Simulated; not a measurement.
## Run report: CH6B2, single-point calculation

System: CH6B2, multiplicity 9.
Method: UKS wB97X-V/STO-3G.

Some settings of this run were made unusual or wrong on purpose. The geometry comes from this level: PBE0-D4/def2-TZVP.

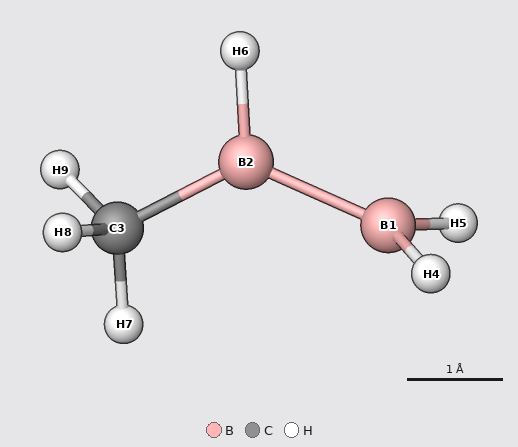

*The structure as given in the input (ball-and-stick view, seen at a tilt; atoms are numbered from 1 in the order of the input).*

### What the run reported

- outcome: converged
- total energy: −2410.1576 eV
- ⟨S²⟩: 20.002
- SCF solution under orbital rotations: stable
- hardware: 2 threads of Arm Neoverse V1, 23 GiB of memory available, shared host
- wall time: 66 s (CPU time 2.2 min)
- peak memory: 0.38 GiB

### What went wrong

The input was spoiled on purpose: spin. The run converged all the same; its numbers are those of the faulty input and shouldn't be used.

### Input file
```yaml
crystal:
  periodic: [false, false, false]
  atoms:
    - {symbol: B, position_ang: [-0.695419, 0.798293, -1.212897]}
    - {symbol: B, position_ang: [0.278713, 0.446774, 0.056964]}
    - {symbol: C, position_ang: [0.337693, -0.877237, 0.887044]}
    - {symbol: H, position_ang: [-0.386409, 0.555314, -2.347830]}
    - {symbol: H, position_ang: [-1.750654, 1.354414, -1.070662]}
    - {symbol: H, position_ang: [1.067767, 1.308240, 0.370619]}
    - {symbol: H, position_ang: [-0.453161, -1.603455, 0.696532]}
    - {symbol: H, position_ang: [1.297789, -1.354571, 0.641908]}
    - {symbol: H, position_ang: [0.392283, -0.674073, 1.961221]}
basis:
  gaussian: {orbitals: STO-3G}
magnetization: {spin_polarized: true, initial_magnetization: 8}
hamiltonian: {xc: {name: wB97X-V}}
accuracy: high
scf: {lower_state_search: full}
```

Launched with:
```bash
dft run in.yaml --threads 2 --pin off --events-out ev --progress --plain --max-ram 4352MiB
```

### Output
```
Functional definition: wB97X-V
  name "wB97X-V"
  cite "Mardirossian & Head-Gordon, Phys. Chem. Chem. Phys. 16, 9904 (2014) doi:10.1039/C3CP54374A"
  cite "Becke, J. Chem. Phys. 107, 8554 (1997) doi:10.1063/1.475007"
  cite "Vydrov & Van Voorhis, J. Chem. Phys. 133, 244103 (2010) doi:10.1063/1.3521275"
  parameter omega = 0.3/bohr
  parameter cx = 0.167
  parameter cx1 = 0.603
  parameter cx2 = 1.194
  parameter css0 = 0.556
  parameter css1 = -0.257
  parameter cos0 = 1.219
  parameter cos1 = -1.850
  parameter b = 6.0
  parameter c = 0.01
  exchange = spin_sum(e_x_unif_sr(omega)*poly(b97_u_x, 1 - cx, cx1, cx2)) + cx*exact_x_sr(omega) + exact_x_lr(omega)
  correlation = spin_sum(e_c_pw_same_spin*poly(b97_u_same, css0, css1))
      + integral(e_c_pw_opposite_spin*poly(b97_u_opposite, cos0, cos1)) + vv10(b, c)
396 factors; integrals over basis functions are off by at most 9.3e-9 eV
195 factors; integrals over basis functions are off by at most 1.0e-9 eV
mean field evaluation 1: about -2406.7901 eV, gradient 1.2e1 eV
mean field evaluation 2: about -2406.8266 eV, gradient 1.2e1 eV
mean field evaluation 4: about -2408.9102 eV, gradient 2.3e0 eV
mean field evaluation 8: about -2410.1525 eV, gradient 1.2e0 eV
mean field evaluation 16: about -2410.1576 eV, gradient 3.8e-3 eV
mean field evaluation 32: about -2409.9807 eV, gradient 9.7e-1 eV
mean field evaluation 64: about -2285.6914 eV, gradient 8.1e1 eV
mean field evaluation 96: about -2284.4606 eV, gradient 8.1e1 eV
mean field evaluation 128: about -2407.6900 eV, gradient 8.9e0 eV
mean field evaluation 160: about -2409.7059 eV, gradient 3.0e-1 eV
mean field evaluation 192: about -2410.1554 eV, gradient 1.8e-1 eV
mean field evaluation 224: about -2410.1576 eV, gradient 1.2e-7 eV
mean field -2410.15760536 eV, -88.5716583336 hartree, gradient 7.7e-8 eV, S^2 20.002097; 10 other end points of the search recorded, 0 dependent functions left out
reference -2410.15760536 eV, -88.5716583334 hartree; 15, 7 occupied and 6, 14 virtual orbitals, 396 factors
Total energy: -2410.15760536 eV, -88.5716583334 hartree
```
